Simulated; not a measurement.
**Run report: MnF₂, single-point calculation**

- system: MnF₂ (P4₂/mnm, 6 atoms in the cell)
- method: DFT PBE+U, scalar-relativistic, plane waves, PAW, Ueff = 3.9 eV on Mn d, spin-polarised

The structure derives from an entry of the Crystallography Open Database. Figures and captions count atoms from 1; the log counts them from 0 in places.

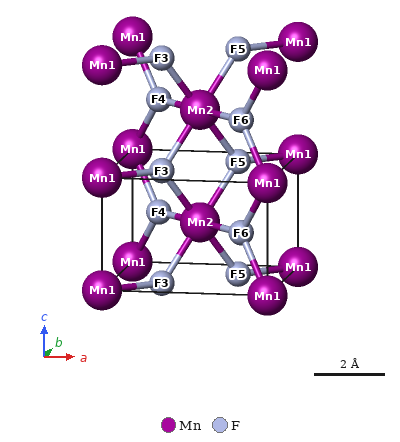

**Figure 1.** The structure as given in the input (ball-and-stick view of the cell of the calculation, repeated 1 × 1 × 2, seen slightly off an axis; atoms are numbered from 1 in the order of the input). Near neighbours in the crystal (not all of them lie inside the picture): Mn has 6 F at 2.10 to 2.13 Å; F has 3 Mn at 2.10 to 2.13 Å.

Input file
```yaml
crystal:
  lattice:
    - [4.8738, 0.0, 0.0]
    - [0.0, 4.8738, 0.0]
    - [0.0, 0.0, 3.3107]
  atoms:
    - { symbol: Mn, position: [0.0, 0.0, 0.0], spin: 5.0 }
    - { symbol: Mn, position: [0.5, 0.5, 0.5], spin: 5.0 }
    - { symbol: F, position: [0.3053, 0.3053, 0.0] }
    - { symbol: F, position: [0.1947, 0.8053, 0.5] }
    - { symbol: F, position: [0.6947, 0.6947, 0.0] }
    - { symbol: F, position: [0.8053, 0.1947, 0.5] }
basis:
  ecutwfc: 420
  ecutrho_ratio: 4
kpoints:
  mp_grid: { grid: [3, 3, 4] }
hamiltonian:
  xc: pbe
  hubbard: { sites: [{ species: Mn, l: d, u_eff: 3.9 }] }
scf:
  occupations: { method: gaussian, width: 0.05 }
output:
  forces: true
  stress: true
  eigenvalues: true
  populations: true
  hubbard: { sites: [{ species: Mn, l: d }] }
magnetization:
  spin_polarized: true
```

Run on 4 threads of Intel Xeon @ 2.50GHz (Skylake/Cascade Lake), 189 GiB of memory available, shared host.

Launched with:
```bash
dft run input.yaml --threads 4 --pin off --max-ram 10240MiB --backend cpu --events-out ev --progress --plain --runs-dir out
```

What the program printed
```
Mn: projections on atomic orbitals take those of the free atom [Ne] 3s2 3p6 3d5 4s2, of charge +0.00 (hamiltonian.pseudopotentials.projection_atoms); the dataset's partial waves leave at most 9.0e-7 of an orbital's norm unspanned inside its sphere
F: projections on atomic orbitals take those of the free atom [He] 2s2 2p5, of charge +0.00 (hamiltonian.pseudopotentials.projection_atoms); the dataset's partial waves leave at most 1.6e-8 of an orbital's norm unspanned inside its sphere
Engine: dft, x86_64-unknown-linux-gnu
Pseudopotentials: kind: paw
Pseudopotential: Mn, paw, valence charge 15, recommended cutoff 420 eV (normal), Mn.paw
Pseudopotential: F, paw, valence charge 7, recommended cutoff 420 eV (normal), F.paw
Functional definition: PBE
  parameter kappa = 0.804
  parameter beta = 0.06672455060314922
  exchange = pbe_x(kappa = kappa, mu = beta*pi^2/3)
  correlation = pbe_c(beta = beta)
Crystal: 6 atoms, lattice volume = 78.642 Å³
Basis set: ecut = 420 eV, 1519 PW (Γ), exchange–correlation on 72×72×48 points (8 copies of the dense FFT grid, shifted against one another)
Bands: 41, of which v1, the nominal top of the filled ones, is band 29 counted from 1 (28 counted from 0)
Symmetry: 16 space group operations
Space group: P42/mnm (ITA 136), of the structure as read, at distance tolerance 4.3e-5 Å
Magnetic group: BNS 136.495 (UNI 1155), of the structure as read, at distance tolerance 4.3e-5 Å
k-points: 9 of 36
Non-local potential: Mn, projectors of the file, l = 0: 3, l = 1: 2, l = 2: 3, l = 3: 1
Non-local potential: F, projectors of the file, l = 0: 2, l = 1: 2, l = 2: 1
PAW form: soft (Blöchl's): semilocal exchange-correlation on the pseudo side does not see the compensation charge
PAW one-centre angular grid: Mn, 590 points (default); XC on 64 Gauss nodes
PAW one-centre angular grid: F, 110 points (default); XC on 64 Gauss nodes
Initial density: superposition of atomic densities (chi_scale 0.1, normalization cell, long waves kept (reshape's long-wave potential 0.01 eV rms))
Starting moments: Σ|m| = 10 μB on 2 of 6 sites
Initial wavefunctions: pseudopotential atomic-orbital guess
Functional: x = pbe(κ = 0.804, μ = 0.2195149727645171), c = pbe(β = 0.06672455060314922)
SCF iter   1: F=—  HF=-11051.182259 eV  |F-HF|=—  |Δ(HF+E_count)|=         —  Δρ=4.95e-1 (↑1.94e-1 ↓4.95e-1)  dr2=3.40e2  dr2_m=2.25e1  M=4.662 μB ∫|m|=4.663 μB  β_m=0.30  ethr=3.10e-3  ⟨swp⟩=5.8  Hψ=2730  notcnv=0  defer=1
preconditioner: auto → Kerker (q_TF=auto, 2.593 Å⁻¹)  [metal: Δε(μ)=0.006 eV  Ē_g=13.580 eV  σ=0.050 eV  W_gap=0.07  n_scr=22 (ndim 8)  ℏωp=27.1 eV  f_vac=0.063  D(μ)=19.72/eV (n_scr^D=414)]
spin=Collinear: Kerker preconditioning applied to the charge; magnetization (m = ρ↑ − ρ↓) channel mixes plain (no charge-response kernel on spin).
SCF iter   2: F=—  HF=-11033.323143 eV  |F-HF|=—  |Δ(HF+E_count)|=    1.79e1  Δρ=9.61e-2 (↑7.89e-2 ↓9.61e-2)  dr2=8.21e0  dr2_m=1.77e0  M=10.000 μB ∫|m|=10.000 μB  β_m=1.00  ethr=3.10e-3  ⟨swp⟩=4.0  Hψ=1972  notcnv=0  defer=63
preconditioner: auto → Resta (q_TF=auto, 2.593 Å⁻¹)  ε∞=3.9  [insulator: Δε(μ)=2.487 eV  Ē_g=15.979 eV  σ=0.050 eV  W_gap=1.00  n_scr=22 (ndim 8)  ℏωp=27.1 eV  f_vac=0.038  D(μ)=0.00/eV (n_scr^D=0)  ε∞_Penn≈3.9]
spin=Collinear: Resta preconditioning applied to the charge; magnetization (m = ρ↑ − ρ↓) channel mixes plain (no charge-response kernel on spin).
SCF iter   3: F=—  HF=-11031.853135 eV  |F-HF|=—  |Δ(HF+E_count)|=    1.47e0  Δρ=3.94e-2 (↑3.94e-2 ↓3.69e-2)  dr2=2.28e0  dr2_m=1.77e-2  M=10.000 μB ∫|m|=10.000 μB  β_m=1.00  ethr=3.10e-3  ⟨swp⟩=2.8  Hψ=1545  notcnv=0  defer=65
SCF iter   4: F=—  HF=-11032.275050 eV  |F-HF|=—  |Δ(HF+E_count)|=   4.22e-1  Δρ=1.33e-2 (↑1.33e-2 ↓1.27e-2)  dr2=2.52e-1  dr2_m=2.11e-2  M=10.000 μB ∫|m|=10.000 μB  β_m=0.30  ethr=3.10e-3  ⟨swp⟩=2.6  Hψ=1665  notcnv=0  defer=72
Mixer restart at iter 4: flushing history
spin-set hold released at iteration 4 (site moments contracting): the magnetisation degrees of freedom join the quasi-Newton model from the next iteration; the mixer history was flushed
SCF iter   5: F=—  HF=-11032.636555 eV  |F-HF|=—  |Δ(HF+E_count)|=   3.62e-1  Δρ=7.92e-3 (↑7.47e-3 ↓7.92e-3)  dr2=9.55e-2  dr2_m=8.53e-3  M=10.000 μB ∫|m|=10.001 μB  β_m=0.61  ethr=4.34e-4  ⟨swp⟩=2.3  Hψ=1033  notcnv=0  defer=65
SCF iter   6: F=—  HF=-11033.058329 eV  |F-HF|=—  |Δ(HF+E_count)|=   4.22e-1  Δρ=3.75e-3 (↑3.75e-3 ↓3.45e-3)  dr2=2.03e-2  dr2_m=9.38e-4  M=10.000 μB ∫|m|=10.001 μB  β_m=0.60  ethr=1.65e-4  ⟨swp⟩=2.5  Hψ=1461  notcnv=0  defer=65
SCF iter   7: F=—  HF=-11033.065004 eV  |F-HF|=—  |Δ(HF+E_count)|=   6.67e-3  Δρ=9.44e-4 (↑8.49e-4 ↓9.44e-4)  dr2=2.49e-3  dr2_m=3.81e-5  M=10.000 μB ∫|m|=10.001 μB  β_m=0.80  ethr=3.51e-5  ⟨swp⟩=2.1  Hψ=1235  notcnv=0  defer=65
SCF iter   8: F=—  HF=-11033.067552 eV  |F-HF|=—  |Δ(HF+E_count)|=   2.55e-3  Δρ=1.95e-4 (↑1.95e-4 ↓1.83e-4)  dr2=1.74e-4  dr2_m=1.62e-6  M=10.000 μB ∫|m|=10.001 μB  β_m=0.90  ethr=4.30e-6  ⟨swp⟩=2.0  Hψ=1124  notcnv=0  defer=65
SCF iter   9: F=—  HF=-11033.067793 eV  |F-HF|=—  |Δ(HF+E_count)|=   2.41e-4  Δρ=5.89e-5 (↑5.36e-5 ↓5.89e-5)  dr2=1.23e-5  dr2_m=3.90e-8  M=10.000 μB ∫|m|=10.001 μB  β_m=0.95  ethr=3.00e-7  ⟨swp⟩=2.1  Hψ=1036  notcnv=0  defer=65
SCF iter  10: F=—  HF=-11033.067804 eV  |F-HF|=—  |Δ(HF+E_count)|=   1.10e-5  Δρ=6.71e-5 (↑6.71e-5 ↓2.71e-5)  dr2=2.77e-6  dr2_m=6.28e-7  M=10.000 μB ∫|m|=10.001 μB  β_m=0.78  ethr=2.12e-8  ⟨swp⟩=2.0  Hψ=1202  notcnv=0  defer=65
SCF iter  11: F=—  HF=-11033.067803 eV  |F-HF|=—  |Δ(HF+E_count)|=   9.23e-7  Δρ=1.35e-5 (↑1.35e-5 ↓7.42e-6)  dr2=1.66e-7  dr2_m=3.31e-8  M=10.000 μB ∫|m|=10.001 μB  β_m=0.89  ethr=4.78e-9  ⟨swp⟩=2.0  Hψ=1177  notcnv=0  defer=65
SCF iter  12: F=-11033.067803 eV  HF=-11033.067803 eV  |F-HF|=1.88e-8  |Δ(HF+E_count)|=   2.81e-7  Δρ=2.06e-6 (↑2.06e-6 ↓1.75e-6)  dr2=1.04e-8  dr2_m=5.01e-10  M=10.000 μB ∫|m|=10.001 μB  ethr=1.72e-10  ⟨swp⟩=9.8  Hψ=3386  notcnv=0
SCF 1 converged in 12 iterations: F = -11033.067803 eV  dr2 = 1.04e-8
  greatest PAW one-centre occupation: 1.004 electrons in one spin orbital (limit 2), on the Mn atom at site 1 (counted from 0), in its partial waves of l = 1
```

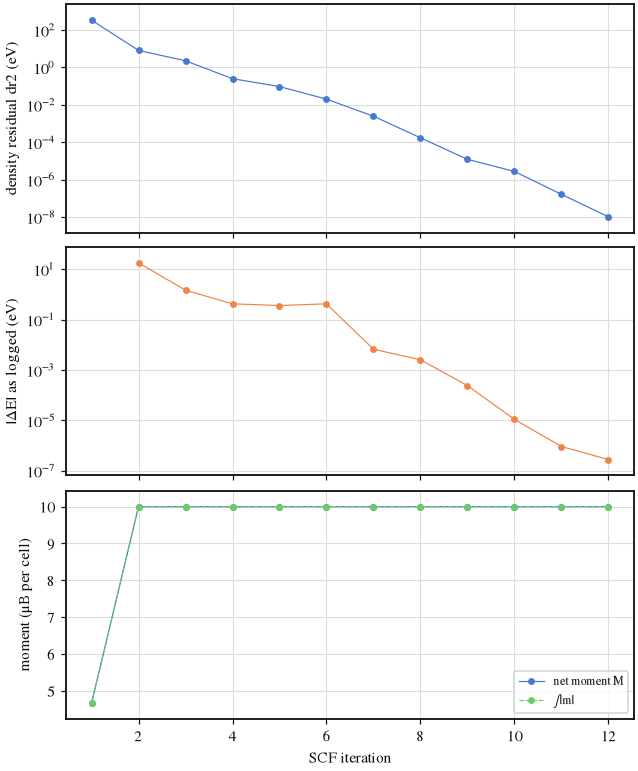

**Figure 2.** Convergence of the self-consistent field: density residual dr2, size of the energy change and magnetic moment against the SCF iteration. The residual falls at every step. The net moment goes from 4.7 to 10.0 μB per cell.

```
WARN: an SCF from antiferromagnetic starting moments (-5.00, 5.00, 0.00, 0.00, 0.00, 0.00 Bohr magnetons, atom by atom) was not made, by what the run has read of turns of its moments that order reads lower: the deck asks for what bars it, or types moments that do (magnetization.spin_polarized, in the input reference, names some of the keys), or the run goes by scf.lower_state_search: light, the default, which as a rule tries one only behind a close that has lost an order of both signs, or on which an open d or half-filled 4f shell of a PAW file has lost a moment that was set nearer to Hund's than to what is left; or, under a Hubbard U, one that names an f shell that the input leaves bare beside given moments, or a larger moment for a shell of low spin that is given one. standard, with a start from the atoms, tries one behind each close (in a relaxation, ahead of its steps or at their end). To set out from that order, type those moments (crystal.atoms[].spin; where shells were raised to Hund's moment, beside crystal.symmetry.detect: false) under scf.lower_state_search: light. The bands of the close that named these starting moments, or of the one ahead of a search that led to it (under cold or Methfessel-Paxton smearing those of the Gaussian ahead of it) read a cost of -40.89 meV for the turn to them, carried on from a small turn (-40.89 by the pairs of d shells alone)
SCF converged after 12 iterations
Magnetization: 10.0000 μB (34.0000 up, 24.0000 down)
Absolute magnetization: 10.0005 μB (∫|ρ↑−ρ↓|, with the PAW one-centre terms)
Spin contamination: 0.0073 ħ² per cell (⟨S²⟩ above its minimum at these occupations)
Per-site moments (μB) at R_I (Å): [(4.23731499028662, 0.8680274487256991), (4.237314990286618, 0.8680274487256991), (0.07226285061802852, 0.8680274487256994), (0.07226285061802859, 0.8680274487256991), (0.07226285061802883, 0.8680274487256991), (0.07226285061802919, 0.8680274487256991)]
Free energy (F): -11033.067803 eV
Harris-Foulkes:  -11033.067803 eV  (|F-HF|=1.88e-8)
Internal energy: -11033.067803 eV  (E = F + TS)
E sigma→0 (E₀):  -11033.067803 eV
Fermi energy:    7.249976 eV
--- Per-component energies (eV) ---
  E_band       = -836.603096
  E_kinetic    = 1422.162980
  E_local      = -7229.395941  (includes V_loc(G=0)·N_el)
  E_nonlocal   = 808.300333
  E_hartree    = 2880.387884
  E_xc         = -538.590248
  E_vxc        = -689.236023  (∫ρ·V_xc dr)
  E_hubbard    = 0.774727  (on-site DFT+U / exact-exchange correction)
  E_vhub       = -18.672593  (the Hubbard potential's part of the band-sum identity)
  E_paw        = -3421.708157  (= ΣΔE_a)
  E_vpaw       = -890.547001  (= ΣTr[D̂ρ^β])
  E_aug_tail   = 0.008186  (compensation charges beyond the density's cutoff)
  E_ewald      = -4955.007567
  E_smearing   = -0.000000  (= −TS)
  E_closure    = 0.000000  (closes the sum)
  Σ components = -11033.067803   (vs F -11033.067803, Δ=0.00e0)
--- Forces (eV/Å), atoms counted from 1 ---
  atom   1  Mn     0.00000000    -0.00000000     0.00000000
  atom   2  Mn     0.00000000     0.00000000     0.00000000
  atom   3  F     -0.03808264    -0.03808264     0.00000000
  atom   4  F      0.03808264    -0.03808264     0.00000000
  atom   5  F      0.03808264     0.03808264     0.00000000
  atom   6  F     -0.03808264     0.03808264     0.00000000
  max |Σ_I F_I| component: 6.94e-18 eV/Å
--- Stress (GPa, compression-positive) ---
        5.530737       0.000000       0.000000
        0.000000       5.530737       0.000000
        0.000000       0.000000       6.402267
  P = ⅓ Tr σ = 5.8212 GPa (58.212 kbar)
--- Band table (eV; the first three rows and the last of 18) ---
  k-point 0 ↑: bands = ["-74.2379", "-74.2377", "-43.0393", "-43.0393", "-42.9900", "-42.9900", "-42.9845", "-42.9827", "-17.2318", "-16.7915", "-16.6503", "-16.6503", "-1.1620", "-0.8007", "0.0535", "0.0753", "0.0753", "1.2655", "1.2938", "1.2938", "2.2158", "2.6513", "2.6513", "2.7474", "2.8139", "2.9354", "2.9354", "2.9970", "3.0084", "3.6246", "4.2605", "5.4248", "5.4248", "6.0216", "8.4783", "13.8357", "13.8357", "15.1188", "16.9334", "18.6532", "18.8004"]
  k-point 1 ↑: bands = ["-74.2373", "-74.2370", "-43.0376", "-43.0376", "-42.9948", "-42.9934", "-42.9895", "-42.9895", "-17.0931", "-16.7804", "-16.6876", "-16.6876", "-0.7251", "-0.5556", "0.1199", "0.1199", "0.4549", "0.5220", "1.1164", "1.5789", "1.5789", "1.7877", "1.7877", "2.5345", "2.9910", "3.0253", "3.1032", "3.6234", "3.6234", "4.0452", "4.1712", "4.8970", "4.8970", "5.5621", "10.0408", "15.1702", "15.1702", "15.2237", "17.2492", "17.2539", "18.4826"]
  k-point 2 ↑: bands = ["-74.2369", "-74.2369", "-43.0359", "-43.0359", "-43.0043", "-43.0043", "-42.9890", "-42.9890", "-16.8595", "-16.8595", "-16.7231", "-16.7231", "-0.3077", "-0.3077", "0.2683", "0.2683", "0.5425", "0.5425", "0.8183", "0.8183", "1.4664", "1.4664", "1.9109", "1.9109", "3.0759", "3.0759", "3.5306", "3.5306", "3.9683", "3.9683", "4.4944", "4.4944", "4.7434", "4.7434", "13.0956", "13.0956", "16.9358", "16.9358", "16.9786", "16.9786", "18.3840"]
  k-point 8 ↓: bands = ["-69.0867", "-69.0866", "-37.9998", "-37.9998", "-37.9577", "-37.9568", "-37.9381", "-37.9373", "-16.6593", "-16.6386", "-16.5341", "-16.5108", "0.1260", "0.2623", "0.7879", "0.8381", "1.3355", "1.5856", "1.7564", "1.7927", "2.4953", "2.5198", "2.5659", "2.6210", "11.0125", "11.1403", "11.1733", "11.4005", "11.4156", "11.5053", "11.6092", "11.8071", "12.0833", "12.3677", "14.9696", "15.0862", "16.3218", "16.3335", "16.9202", "16.9660", "18.1668"]
Occupation matrices written to [file]
--- Löwdin populations: 6 sites ---
  site symbol       q [e]    m [muB]
     0     Mn     13.5509     4.8034
     1     Mn     13.5509     4.8034
     2      F      7.6754     0.0878
     3      F      7.6754     0.0878
     4      F      7.6754     0.0878
     5      F      7.6754     0.0878
  spilling = 0.003386 (of n_electrons = 58.000000)
--- Occupation matrices: 2 shells (run DFT+U table (all-electron-ortho-atomic); ε = 1.16e-4) ---
  Mn0 d_3D: site group D2h (mmm)
  Mn0 d_3D up     Tr n = 4.9880  λ = 0.995 0.996 0.998 0.999 0.999  [xy 0.75 Ag(1.00) | xz 0.50 B3g(1.00) | z2 0.75 Ag(1.00) | 2× x2-y2 0.50 B2g(0.50)]
  Mn0 d_3D dn     Tr n = 0.1971  λ = 0.018 0.021 0.023 0.066 0.069  [z2 0.64 Ag(1.00) | x2-y2 1.00 B1g(1.00) | xz 0.50 B2g(1.00) | xz 0.50 B3g(1.00) | xy 0.64 Ag(1.00)]
  Mn1 d_3D: site group D2h (mmm)
  Mn1 d_3D up     Tr n = 4.9880  λ = 0.995 0.996 0.998 0.999 0.999  [xy 0.75 Ag(1.00) | xz 0.50 B3g(1.00) | z2 0.75 Ag(1.00) | 2× x2-y2 0.50 B2g(0.50)]
  Mn1 d_3D dn     Tr n = 0.1971  λ = 0.018 0.021 0.023 0.066 0.069  [z2 0.64 Ag(1.00) | x2-y2 1.00 B1g(1.00) | xz 0.50 B2g(1.00) | xz 0.50 B3g(1.00) | xy 0.64 Ag(1.00)]
  Tr n, λ and their labels are of the run-group-symmetrised matrices; stabiliser: 16 of 32 elements of G0×{1,Θ} (closed), max defect 1.8e-15 at τ = 2.5e-5
```

File populations.tsv
```
# site	symbol	l	j	q_up	q_dn
# orbitals = lowdin
# n_electrons = 58.000000
# spilling = 0.003386
# projection_atom_Mn: [Ne] 3s2 3p6 3d5 4s2
# projection_atom_F: [He] 2s2 2p5
0	Mn	0_3S	-	0.999894	0.999890
0	Mn	0_4S	-	0.188884	0.157126
0	Mn	1_3P	-	2.999438	2.999022
0	Mn	2_3D	-	4.988946	0.217748
1	Mn	0_3S	-	0.999894	0.999890
1	Mn	0_4S	-	0.188884	0.157126
1	Mn	1_3P	-	2.999438	2.999022
1	Mn	2_3D	-	4.988946	0.217748
2	F	0_2S	-	0.970422	0.956706
2	F	1_2P	-	2.911181	2.837120
3	F	0_2S	-	0.970422	0.956706
3	F	1_2P	-	2.911181	2.837120
4	F	0_2S	-	0.970422	0.956706
4	F	1_2P	-	2.911181	2.837120
5	F	0_2S	-	0.970422	0.956706
5	F	1_2P	-	2.911181	2.837120
```

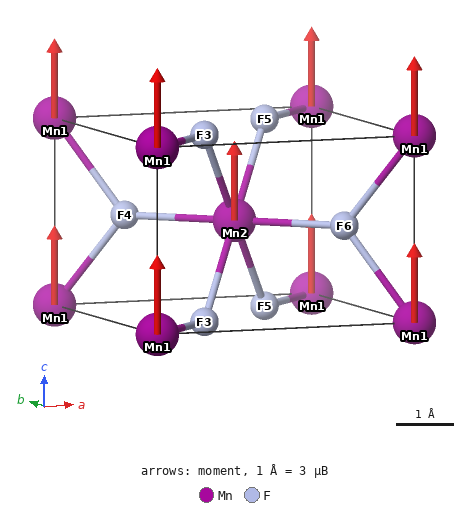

**Figure 3.** Magnetic moments of the sites as red arrows (ball-and-stick view of the cell of the calculation, seen slightly off an axis; atoms are numbered from 1 in the order of the input); small moments hardly show. The run is collinear, so the axis drawn is arbitrary. Site moments: Mn1, Mn2 (4.24 μB); all 4 F atoms (0.07 μB). They are counted near the atoms and needn't add up to the moment of the cell.

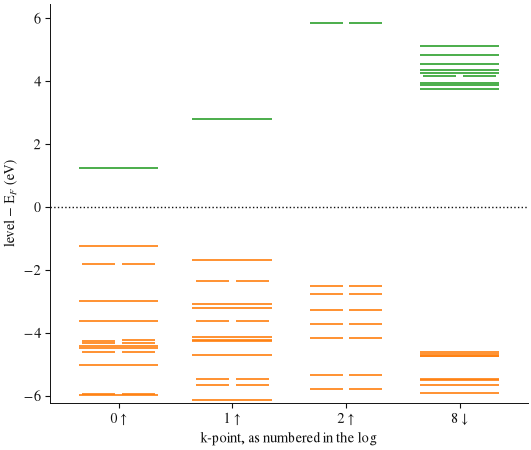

**Figure 4.** Kohn–Sham levels near the Fermi level (dotted) at the few k-points that the log prints; levels within 0.02 eV of each other stand side by side. Among these points the highest filled and lowest empty levels are 2.46 eV apart, which is the gap on the mesh.

Results in brief

- outcome: converged
- space group (tolerance 0.01 Å): P4₂/mnm (136)
- electrons treated: 58
- free energy: −11033.0678 eV
- Fermi energy: 7.250 eV
- gap on the k-point mesh: 2.46 eV
- net moment of the cell: 10.00 μB
- integrated absolute moment: 10.00 μB
- pressure: 5.82 GPa
- largest force (length of the vector): 0.054 eV/Å
- wall time: 5.3 s (CPU time 14 s)
- peak memory: 0.43 GiB

Notes

The electronic state found may not be the lowest one. The program warns: another magnetic order may lie lower. The cell is under a pressure of 5.8 GPa at this level, so it is not at its equilibrium volume.
